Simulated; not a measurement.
# Monolayer Sc2CCl2: surface electronic structure

How far below the vacuum do the levels of monolayer Sc2CCl2 lie, and where along the normal do they sit?

Program: an electronic-structure code. Level of theory: DFT, PBEsol, plane-wave PAW, default files, scalar-relativistic. Results are calculated unless marked as measured.

## Step 1: Starting point

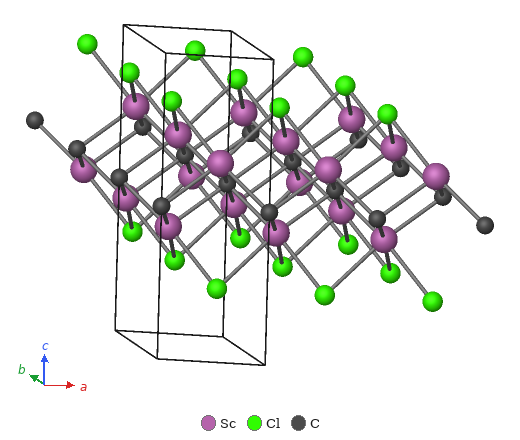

Start, viewed slightly off an axis; scandium purple, chlorine green, carbon dark grey. 3×3×1 cells are drawn. Some periodic images of atoms are drawn too.

## Step 2: The crystal that the slab is cut from

The crystal itself, as given and without relaxation, is the reference for what the surface changes.

Contents of input.yaml:

```yaml
crystal:
  lattice:
    - [3.4439292923, 0.0, 0.0]
    - [-1.7219646462, 2.982530256, 0.0]
    - [0.0, 0.0, 10.07121589]
  atoms:
    - { symbol: Sc, position: [0.3333333333, 0.6666666667, 0.37785797] }
    - { symbol: Sc, position: [0.6666666667, 0.3333333333, 0.62214203] }
    - { symbol: Cl, position: [0.3333333333, 0.6666666667, 0.78750444] }
    - { symbol: Cl, position: [0.6666666667, 0.3333333333, 0.21249556] }
    - { symbol: C, position: [0.0, 0.0, 0.5] }
kpoints:
  mp_grid: { grid: [12, 12, 4] }
scf:
  occupations: { method: fermi_dirac, width: 0.02 }
  n_extra_bands: 4
hamiltonian:
  xc: pbesol
  pseudopotentials: { kind: paw }
output:
  forces: true
  stress: true
```

Run with:

```sh
$ dft run input.yaml --threads 2 --pin off --max-ram 4096MiB --backend cpu --events-out ev --progress --plain --runs-dir out
```

Numbers of over 12 decimals in the logs are rounded to 6 here.

The log of the run:

```text
scf.n_extra_bands = 4 over 20 filled bands (N_el = 40.0): the run solves 24 bands
Engine: dft, aarch64-unknown-linux-gnu
Pseudopotentials: kind: paw
Pseudopotential: Sc, paw, valence charge 11, recommended cutoff 420 eV (normal), Sc.paw
Pseudopotential: Cl, paw, valence charge 7, recommended cutoff 420 eV (normal), Cl.paw
Pseudopotential: C, paw, valence charge 4, recommended cutoff 420 eV (normal), C.paw
Functional definition: PBEsol
  exchange = pbesol_x
  correlation = pbesol_c
Crystal: 5 atoms, lattice volume = 103.448 Å³
Basis set: ecut = 420 eV, 2025 PW (Γ), exchange–correlation on 48×48×144 points (8 copies of the dense FFT grid, shifted against one another)
Bands: 24, of which v1, the nominal top of the filled ones, is band 20 counted from 1 (19 counted from 0)
Symmetry: 12 space group operations
Space group: P-3m1 (ITA 164), of the structure as read, at distance tolerance 4.7e-5 Å
k-points: 69 of 576
Non-local potential: Sc, projectors of the file, l = 0: 3, l = 1: 2, l = 2: 3, l = 3: 1
Non-local potential: Cl, projectors of the file, l = 0: 2, l = 1: 2, l = 2: 2
Non-local potential: C, projectors of the file, l = 0: 2, l = 1: 2, l = 2: 1
PAW form: soft (Blöchl's): semilocal exchange-correlation on the pseudo side does not see the compensation charge
PAW frozen core: Sc, regenerated for the run's functional, and the local potential with it (the file was generated under x = pbe(κ = 0.804, μ = 0.219515), c = pbe(β = 0.066725))
PAW frozen core: Cl, regenerated for the run's functional, and the local potential with it (the file was generated under x = pbe(κ = 0.804, μ = 0.219515), c = pbe(β = 0.066725))
PAW frozen core: C, regenerated for the run's functional, and the local potential with it (the file was generated under x = pbe(κ = 0.804, μ = 0.219515), c = pbe(β = 0.066725))
PAW one-centre angular grid: Sc, 590 points (default); XC on 64 Gauss nodes
PAW one-centre angular grid: Cl, 110 points (default); XC on 64 Gauss nodes
PAW one-centre angular grid: C, 110 points (default); XC on 64 Gauss nodes
Initial density: superposition of atomic densities (neutral atoms: chi_scale 0, normalization atom), corrected by the library's trained network
Initial wavefunctions: pseudopotential atomic-orbital guess
Functional: x = pbesol(κ = 0.804, μ = 0.123457), c = pbesol(β = 0.046)
SCF iter   1: F=—  HF=-6599.059114 eV  |F-HF|=—  |Δ(HF+E_count)|=         —  Δρ=5.26e-3  dr2=7.67e-2  ethr=1.77e-3  ⟨swp⟩=5.8  Hψ=7670  notcnv=0
preconditioner: auto → Resta (q_TF=auto, 2.329 Å⁻¹)  ε∞=5.7  [insulator: Δε(μ)=0.767 eV  Ē_g=8.245 eV  σ=0.020 eV  W_gap=1.00  n_scr=24 (ndim 8)  ℏωp=17.9 eV  f_vac=0.169  D(μ)=0.00/eV (n_scr^D=0)  ε∞_Penn≈5.7]
SCF iter   2: F=—  HF=-6599.044110 eV  |F-HF|=—  |Δ(HF+E_count)|=   1.50e-2  Δρ=2.10e-3  dr2=1.12e-2  ethr=1.92e-4  ⟨swp⟩=2.9  Hψ=3028  notcnv=0
SCF iter   3: F=—  HF=-6599.042239 eV  |F-HF|=—  |Δ(HF+E_count)|=   1.87e-3  Δρ=9.21e-4  dr2=1.53e-3  ethr=2.79e-5  ⟨swp⟩=2.2  Hψ=2560  notcnv=0
SCF iter   4: F=—  HF=-6599.042048 eV  |F-HF|=—  |Δ(HF+E_count)|=   1.91e-4  Δρ=3.52e-4  dr2=3.14e-4  ethr=3.82e-6  ⟨swp⟩=2.0  Hψ=2349  notcnv=0
SCF iter   5: F=—  HF=-6599.042019 eV  |F-HF|=—  |Δ(HF+E_count)|=   2.94e-5  Δρ=1.16e-4  dr2=4.46e-5  ethr=7.86e-7  ⟨swp⟩=2.0  Hψ=2194  notcnv=0
SCF iter   6: F=—  HF=-6599.042027 eV  |F-HF|=—  |Δ(HF+E_count)|=   8.05e-6  Δρ=4.92e-5  dr2=6.73e-6  ethr=1.11e-7  ⟨swp⟩=2.0  Hψ=2139  notcnv=0
SCF iter   7: F=—  HF=-6599.042035 eV  |F-HF|=—  |Δ(HF+E_count)|=   8.57e-6  Δρ=1.27e-5  dr2=2.48e-7  ethr=1.68e-8  ⟨swp⟩=2.0  Hψ=2306  notcnv=0
SCF iter   8: F=-6599.042036 eV  HF=-6599.042036 eV  |F-HF|=1.07e-8  |Δ(HF+E_count)|=   6.73e-7  Δρ=2.74e-6  dr2=1.01e-8  ethr=2.50e-10  ⟨swp⟩=5.0  Hψ=6083  notcnv=0
SCF 1 converged in 8 iterations: F = -6599.042036 eV  dr2 = 1.01e-8
  greatest PAW one-centre occupation: 0.998 electrons in one spin orbital (limit 2), on the Sc atom at site 1 (counted from 0), in its partial waves of l = 0
SCF converged after 8 iterations
Free energy (F): -6599.042036 eV
Harris-Foulkes:  -6599.042036 eV  (|F-HF|=1.07e-8)
Internal energy: -6599.042036 eV  (E = F + TS)
E sigma→0 (E₀):  -6599.042036 eV
Fermi energy:    6.051906 eV
--- Per-component energies (eV) ---
  E_band       = -414.457437
  E_kinetic    = 932.421681
  E_local      = -4276.450341  (includes V_loc(G=0)·N_el)
  E_nonlocal   = 247.327441
  E_hartree    = 1737.197961
  E_xc         = -468.694701
  E_vxc        = -562.349776  (∫ρ·V_xc dr)
  E_paw        = -3240.667876  (= ΣΔE_a)
  E_vpaw       = -229.801839  (= ΣTr[D̂ρ^β])
  E_aug_tail   = 0.000212  (compensation charges beyond the density's cutoff)
  E_ewald      = -1530.612427
  E_core_change = 0.436015  (= ΣΔE_core)
  E_smearing   = -0.000000  (= −TS)
  E_closure    = -0.000000  (closes the sum)
  Σ components = -6599.042036   (vs F -6599.042036, Δ=0.00e0)
--- Forces (eV/Å), atoms counted from 1 ---
  atom   1  Sc     0.00000000    -0.00000000     0.04017314
  atom   2  Sc    -0.00000000     0.00000000    -0.04017314
  atom   3  Cl    -0.00000000    -0.00000000    -0.21837655
  atom   4  Cl    -0.00000000     0.00000000     0.21837655
  atom   5  C      0.00000000    -0.00000000     0.00000000
  max |Σ_I F_I| component: 2.78e-17 eV/Å
--- Stress (GPa, compression-positive) ---
       -2.851393      -0.000000       0.000000
       -0.000000      -2.851393      -0.000000
       -0.000000      -0.000000      -2.170888
  P = ⅓ Tr σ = -2.6246 GPa (-26.246 kbar)
```

It took 4.2 s on 2 threads of Arm Neoverse V2, shared host; peak memory 0.44 GiB.

The column dr2 measures how far the density is from self-consistency, as an energy; F and HF (Harris–Foulkes) agree once it is small.

Numbers from this step:

| Item | Value |
| --- | --- |
| free energy | -6599.0420 eV |
| Fermi energy | 6.052 eV |
| gap by band count | 0.8202 eV |
| symmetry operations | 12 |
| pressure | -2.625 GPa |

Forces of up to 0.22 eV/Å remain, so this geometry is not at rest at this level. At -2.6 GPa the cell is away from the equilibrium volume of this level: left free, it would shrink.

## Step 3: Relaxation

System of this step: Sc2CCl2. The cell holds 5 atoms: 2 Cl, 2 Sc and 1 C. Cell: a = 3.444 Å, b = 3.444 Å, c = 20.791 Å, α = 90.0°, β = 90.0°, γ = 120.0°. It derives from Sc2CCl2. How the cell was made: sheets cut from a layered crystal; 1 sheet. Regions: L1, 1 atom (1 Cl); L2, 1 atom (1 Sc); L3, 1 atom (1 C); in, 1 atom (1 Sc); rest, 1 atom (1 Cl). Vacuum lies along c.

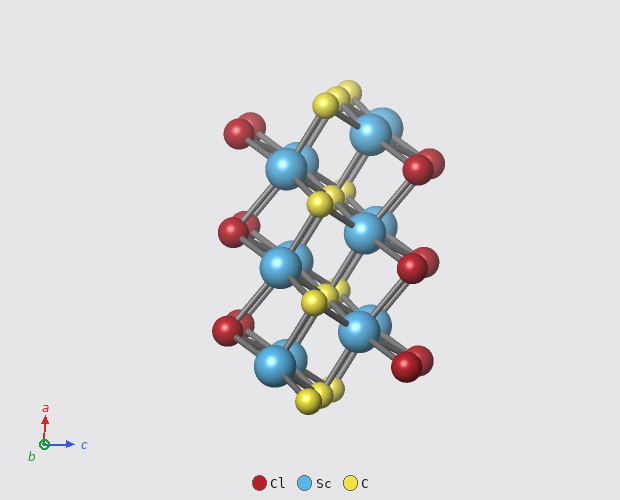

The cell of this step (chlorine red, scandium blue, carbon yellow). 3×2×1 cells are drawn. Some periodic images of atoms are drawn too.

Levels and vacuum steps follow bond lengths, so the atoms are relaxed first. A dispersion term is on.

Contents of input.yaml:

```yaml
crystal:
  lattice:
    - [3.443929292, 0.0, 0.0]
    - [-1.721964646, 2.982530256, 0.0]
    - [0.0, 0.0, 20.7910385691]
  atoms:
    - { symbol: Cl, position: [0.333333333, 0.666666667, 0.63926766] }
    - { symbol: Sc, position: [0.666666667, 0.333333333, 0.559165816] }
    - { symbol: C, position: [0.0, 0.0, 0.5] }
    - { symbol: Sc, position: [0.333333333, 0.666666667, 0.440834184] }
    - { symbol: Cl, position: [0.666666667, 0.333333333, 0.36073234] }
kpoints:
  mp_grid: { grid: [6, 6, 1] }
scf:
  occupations: { method: fermi_dirac, width: 0.02 }
  n_extra_bands: 8
hamiltonian:
  xc: pbesol
  pseudopotentials: { kind: paw }
  dispersion: d3bj
output:
  forces: true
  write_potential: true
  volumetric_format: []
relax:
  f_tol: 0.03
  max_steps: 45
  cell: { fix: [c, alpha, beta] }
```

The log of the run:

```text
[...]
Crystal: 5 atoms, lattice volume = 213.558 Å³
Basis set: ecut = 420 eV, 4113 PW (Γ), exchange–correlation on 48×48×288 points (8 copies of the dense FFT grid, shifted against one another)
Bands: 28, of which v1, the nominal top of the filled ones, is band 20 counted from 1 (19 counted from 0)
Symmetry: 12 space group operations
[...]
k-points: 7 of 36
[...]
SCF iter   1: F=—  HF=-6600.068260 eV  |F-HF|=—  |Δ(HF+E_count)|=         —  Δρ=3.39e-3  dr2=7.79e-2  ethr=1.77e-3  ⟨swp⟩=7.4  Hψ=969  notcnv=0
[...]
SCF iter   9: F=-6600.053493 eV  HF=-6600.053493 eV  |F-HF|=1.25e-8  |Δ(HF+E_count)|=   2.49e-7  Δρ=2.53e-6  dr2=1.57e-8  ethr=2.50e-10  ⟨swp⟩=8.0  Hψ=1398  notcnv=0
SCF 1 converged in 9 iterations: F = -6600.053493 eV  dr2 = 1.57e-8
[...]
relax step   1: F+E_penalty+E_count = -6600.05349329 eV  Δ(F+E_penalty+E_count) = +0.000e0 eV  max|allowed force component| = 2.786e-1 eV/Å  Δτ_max = 0.0000 Å  P = -1.901 GPa  Ω = 213.558 Å³  fix = [c, alpha, beta]  reactions: c -1.423 GPa  (9 SCF iters, dr2 threshold 1.00e-7 eV, accepted)
Crystal: 5 atoms, lattice volume = 203.334 Å³
Basis set: ecut = 420 eV, 4017 PW (Γ), exchange–correlation on 48×48×288 points (8 copies of the dense FFT grid, shifted against one another)
[...]
iter 1 solved again at ethr=4.07e-4 eV; its pass at ethr=3.10e-3 eV (dr2=1.63e-1 eV) is discarded
[...]
SCF iter   8: F=-6600.115464 eV  HF=-6600.115464 eV  |F-HF|=3.57e-10  |Δ(HF+E_count)|=   1.16e-7  Δρ=3.41e-6  dr2=1.30e-8  ethr=1.25e-9  ⟨swp⟩=10.6  Hψ=1301  notcnv=0
SCF 2 converged in 8 iterations: F = -6600.115464 eV  dr2 = 1.30e-8
relax step   2: F+E_penalty+E_count = -6600.11546428 eV  Δ(F+E_penalty+E_count) = -6.197e-2 eV  max|allowed force component| = 2.058e-1 eV/Å  Δτ_max = 0.0254 Å  P = +0.505 GPa  Ω = 203.334 Å³  energy of the carried Pulay correction = +1.586e-3 eV  fix = [c, alpha, beta]  reactions: c +0.436 GPa  (8 SCF iters, dr2 threshold 5.00e-7 eV, accepted)
Crystal: 5 atoms, lattice volume = 204.568 Å³
Basis set: ecut = 420 eV, 4029 PW (Γ), exchange–correlation on 48×48×288 points (8 copies of the dense FFT grid, shifted against one another)
[...]
SCF iter   6: F=-6600.118080 eV  HF=-6600.118080 eV  |F-HF|=7.29e-8  |Δ(HF+E_count)|=   1.46e-8  Δρ=1.87e-5  dr2=2.77e-7  ethr=1.25e-9  ⟨swp⟩=9.1  Hψ=1458  notcnv=0
SCF 3 converged in 6 iterations: F = -6600.118080 eV  dr2 = 2.77e-7
relax step   3: F+E_penalty+E_count = -6600.11807991 eV  Δ(F+E_penalty+E_count) = -2.616e-3 eV  max|allowed force component| = 1.835e-1 eV/Å  Δτ_max = 0.0194 Å  P = -0.078 GPa  Ω = 204.568 Å³  energy of the carried Pulay correction = +1.391e-3 eV  fix = [c, alpha, beta]  reactions: c -0.366 GPa  (6 SCF iters, dr2 threshold 5.00e-7 eV, accepted)
[...]
relax step   4: F+E_penalty+E_count = -6600.11937016 eV  Δ(F+E_penalty+E_count) = -1.290e-3 eV  max|allowed force component| = 2.662e-2 eV/Å  Δτ_max = 0.0201 Å  P = -0.055 GPa  Ω = 205.987 Å³  energy of the carried Pulay correction = +1.167e-3 eV  fix = [c, alpha, beta]  reactions: c +0.123 GPa  (6 SCF iters, dr2 threshold 5.00e-7 eV, accepted)
[...]
relax step   5: F+E_penalty+E_count = -6600.11978647 eV  Δ(F+E_penalty+E_count) = -4.163e-4 eV  max|allowed force component| = 5.180e-2 eV/Å  Δτ_max = 0.0141 Å  P = -0.066 GPa  Ω = 205.143 Å³  energy of the carried Pulay correction = +1.300e-3 eV  fix = [c, alpha, beta]  reactions: c -0.130 GPa  (6 SCF iters, dr2 threshold 5.19e-8 eV, accepted)
[...]
relax step   6: F+E_penalty+E_count = -6600.12008494 eV  Δ(F+E_penalty+E_count) = -2.985e-4 eV  max|allowed force component| = 5.293e-4 eV/Å  Δτ_max = 0.0060 Å  P = -0.002 GPa  Ω = 205.190 Å³  energy of the carried Pulay correction = +1.293e-3 eV  fix = [c, alpha, beta]  reactions: c -0.005 GPa  (5 SCF iters, dr2 threshold 1.68e-7 eV, accepted)
[...]
SCF iter   1: F=—  HF=-6600.119015 eV  |F-HF|=—  |Δ(HF+E_count)|=         —  Δρ=4.87e-5  dr2=8.60e-7  ethr=1.11e-6  ⟨swp⟩=3.7  Hψ=1540  notcnv=0
eigensolver tolerance schedule: the retry pair's looser diagonalisation over-reported the residual by 513.15 of it (diagonalisation noise at 0.22 of the residual, at the tolerance the schedule requests for it); recorded, not acted on — ethr = c·dr2/N_el stays at c = 1.0e-1
[...]
SCF iter   2: F=—  HF=-6600.119034 eV  |F-HF|=—  |Δ(HF+E_count)|=   1.90e-5  Δρ=2.53e-5  dr2=5.98e-7  ethr=2.15e-9  ⟨swp⟩=3.0  Hψ=407  notcnv=0
[...]
SCF iter   7: F=-6600.119034 eV  HF=-6600.119034 eV  |F-HF|=9.09e-13  |Δ(HF+E_count)|=  9.91e-11  Δρ=1.30e-7  dr2=1.03e-11  ethr=1.00e-12  ⟨swp⟩=7.0  Hψ=907  notcnv=0
SCF 7 converged in 7 iterations: F = -6600.119034 eV  dr2 = 1.03e-11
relax step   7: F+E_penalty+E_count = -6600.11903417 eV  Δ(F+E_penalty+E_count) = +1.051e-3 eV  max|allowed force component| = 5.127e-4 eV/Å  Δτ_max = 0.0000 Å  P = -0.009 GPa  Ω = 205.190 Å³  fix = [c, alpha, beta]  reactions: c -0.008 GPa  stress off target by 8.89e-3 GPa on what of the cell is left free  SCF on the basis re-selected at this cell (its energy is not comparable with the rows above)  (7 SCF iters)
basis re-selected at this cell: Δ(F+E_penalty+E_count) = +1.051e-3 eV, ΔP = -0.007 GPa vs the last step (what re-selecting the basis moved, of the pressure what is left beyond the Pulay correction that the steps carried, after the strain that the cell walked since its last selection, with what the two solves' SCF thresholds leave and, on support functions, any second-order correction that the steps lacked; it is no m [...]
WARN: The output density's exchange-correlation potential varies sharply where the density is thin. Do not read a vacuum level from v_tot or v_xc, or from such a field of the output density. On a cell that repeats whose density bears no net charge and no dipole along the vacuum's axis use v_es (v_loc + v_h of the components); under efield.dipole_correction with no amplitude use v_es + v_field, which holds any externa [...]
SCF converged after 7 iterations
Free energy (F): -6600.119034 eV
[...]
Internal energy: -6600.119034 eV  (E = F + TS)
E sigma→0 (E₀):  -6600.119034 eV
Fermi energy:    0.286886 eV
[...]
--- Forces (eV/Å), atoms counted from 1 ---
  atom   1  Cl     0.00000000     0.00000000    -0.00004135
  atom   2  Sc     0.00000000    -0.00000000     0.00051266
  atom   3  C      0.00000000     0.00000000     0.00000000
  atom   4  Sc     0.00000000     0.00000000    -0.00051266
  atom   5  Cl     0.00000000    -0.00000000     0.00004135
  max |Σ_I F_I| component: 6.78e-32 eV/Å
--- Stress (GPa, compression-positive) ---
       -0.008890       0.000000       0.000000
       -0.000000      -0.008890      -0.000000
        0.000000      -0.000000      -0.008138
  P = ⅓ Tr σ = -0.0086 GPa (-0.086 kbar)
--- Band table (eV; the first three rows and the last of 7) ---
  k-point 0: bands = [... 16 lower, -2.3387, -1.0897, -0.0805, -0.0805, 2.4336, 2.4336, 2.6485, 3.9081, ... 4 higher]
  k-point 1: bands = [... 16 lower, -2.5023, -0.9994, -0.8076, -0.2718, 1.8842, 2.8758, 2.9498, 3.7635, ... 4 higher]
  k-point 2: bands = [... 16 lower, -2.8091, -1.5789, -0.9463, -0.3845, 1.0164, 3.6306, 3.7680, 3.8920, ... 4 higher]
  k-point 6: bands = [... 16 lower, -3.6316, -1.6535, -1.6535, -0.7179, 2.9356, 3.3100, 3.3100, 4.3277, ... 4 higher]
--- Relaxed structure (6 steps of the walk, 6 accepted, 1 SCFs on fresh bases) ---
  F+E_penalty+E_count = -6600.11903417 eV   max|allowed force component| = 5.127e-4 eV/Å   (the final SCF, on the basis selected at the relaxed cell)
  cell:  # Å, volume = 205.1904 Å³
    - [3.375788, 0, 0]
    - [-1.687894, 2.923518, 0]
    - [0, 0, 20.7910385691]
  atoms:
    - { symbol: Cl, position: [0.333333, 0.666667, 0.638229] }
    - { symbol: Sc, position: [0.666667, 0.333333, 0.558667] }
    - { symbol: C, position: [0, 0, 0.5] }
    - { symbol: Sc, position: [0.333333, 0.666667, 0.441333] }
    - { symbol: Cl, position: [0.666667, 0.333333, 0.361771] }
```

Run time: 8.5 s. Hardware: 2 threads; peak memory 0.47 GiB; 16 s of CPU time.

The steps of the relaxation:

```
step  energy less that of the first step (eV)  largest force component (eV/Å)  pressure (GPa)  volume (Å³)
   1                                   0.0000                          0.2786           -1.90       213.56
   2                                  -0.0620                          0.2057            0.51       203.33
   3                                  -0.0646                          0.1835           -0.08       204.57
   4                                  -0.0659                          0.0266           -0.06       205.99
   5                                  -0.0663                          0.0518           -0.07       205.14
   6                                  -0.0666                          0.0005            0.00       205.19
  7*                                  -0.0655                          0.0005           -0.01       205.19
```

Relaxation steps marked * repeat the geometry before them on a plane-wave basis chosen anew for their cell, so energy and pressure can jump there.

Forces are held to the 12 operations that the run works with; a distortion that breaks them can't arise in this run.

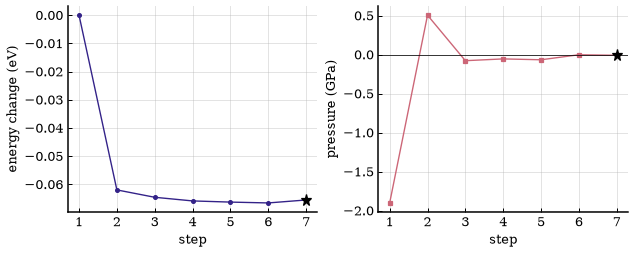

Energy and pressure along the relaxation. Stars mark steps on a basis chosen anew.

```csv
cell as run,before,after,change
a (Å),3.444,3.376,-2.0 %
b (Å),3.444,3.376,-2.0 %
```

The atoms that moved most (Å, along periodic axes as changes of fractional coordinates times the final cell, across vacuum about the mean position):

```csv
atom,dx,dy,dz,length
Cl1,0.000,0.000,-0.022,0.022
Cl5,0.000,0.000,0.022,0.022
Sc2,0.000,0.000,-0.010,0.010
Sc4,0.000,0.000,0.010,0.010
```

Final coordinates:

```cif
data_structure
_symmetry_space_group_name_H-M 'P 1'
_symmetry_Int_Tables_number 1
_cell_length_a 3.3758
_cell_length_b 3.3758
_cell_length_c 20.7910
_cell_angle_alpha 90.000
_cell_angle_beta 90.000
_cell_angle_gamma 120.000
_cell_volume 205.19
loop_
_atom_site_label
_atom_site_type_symbol
_atom_site_fract_x
_atom_site_fract_y
_atom_site_fract_z
_atom_site_occupancy
Cl1 Cl 0.33333 0.66667 0.63823 1
Sc2 Sc 0.66667 0.33333 0.55867 1
C3 C 0.00000 0.00000 0.50000 1
Sc4 Sc 0.33333 0.66667 0.44133 1
Cl5 Cl 0.66667 0.33333 0.36177 1
```

A gap read on the k-mesh alone can miss the band edges.

Numbers from this step:

| Quantity | Value |
| --- | --- |
| free energy | -6600.1190 eV |
| Fermi energy | 0.2869 eV |
| pressure | -0.008639 GPa |
| gap on the k-mesh | 0.7429 eV |
| ionisation potential, upper face | 5.871 eV |
| upper vacuum level less the lowest empty level (Kohn–Sham affinity) | 5.128 eV |
| ionisation potential, lower face | 5.871 eV |

The relaxation ends with a largest force component of 5.1e-4 eV/Å.

(Continued in part 2 of 3.)

[Logs are printed without paths, hosts, clocks, repeated set-up lines and the standing remarks that a program may print on its own settings, such as how far it seeks lower states.]

[Hosts, paths, dates, database ids (printed as entryN), source tags and the programs' standing remarks are cut or masked in the printed files.]

[Maps of the electrostatic potential energy from the program leave out the sawtooth potential of an applied field or a dipole correction, so their vacuum need not be flat; work functions include it.]
